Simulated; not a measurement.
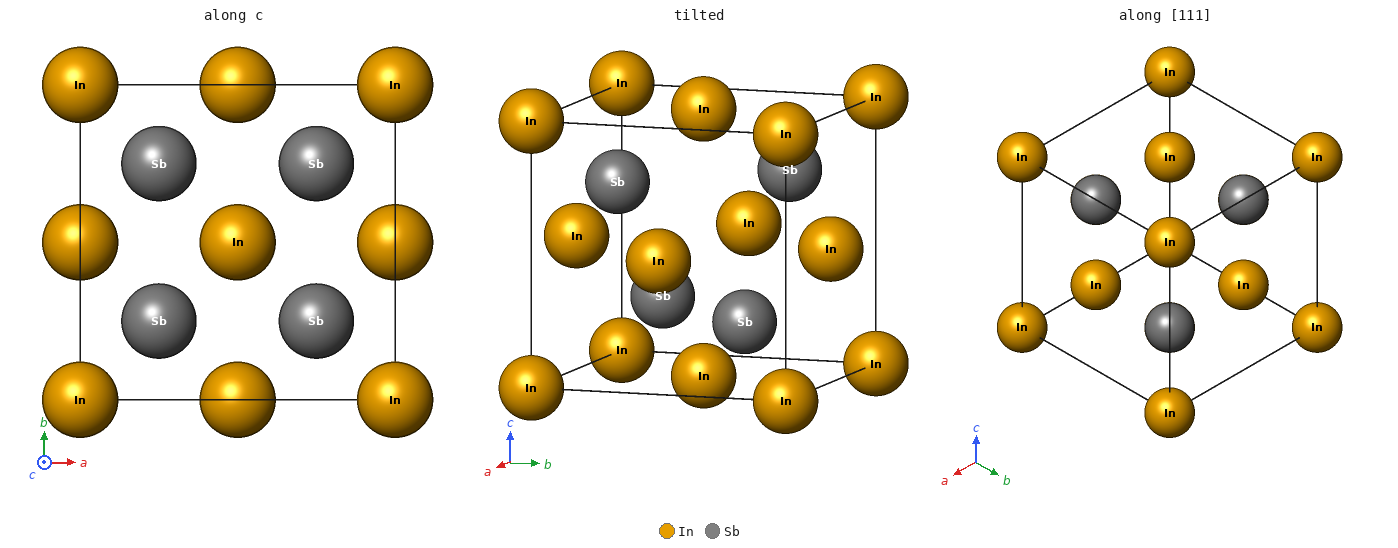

The structure above is drawn in spheres-only style and viewed along the c axis, slightly off an axis and along [111]. The wireframe shows the conventional unit cell. Cell: a = 6.391 Å, b = 6.391 Å, c = 6.391 Å, α = 90.00°, β = 90.00°, γ = 90.00°.

Composition: InSb. Space group: F-43m (No. 216). Lattice: face-centred cubic. Structure type: zinc blende (sphalerite type). With Z = 4, the cell contains 4 In, 4 Sb. Each In atom has four Sb in a tetrahedral arrangement at about 2.8 Å around it. Each Sb has four In in a tetrahedral arrangement at about 2.8 Å.

The structure comes from a structure as deposited in the Crystallography Open Database. Earlier steps of the study may have refined or changed the cell and positions. It was the input of a calculation with the program.

At this level of theory the cell isn't at rest (compressed, at 6 GPa), so its distances can differ from those at equilibrium, the more so the softer the solid.

Run time: a run of the PBE single point with spin-orbit coupling behind this (2 atoms in its input) took 14 s (wall time) on 8 threads of Intel Xeon 6975P-C (Granite Rapids), with a peak memory of 1.1 GiB. The host was shared with other jobs. The program was a development build.
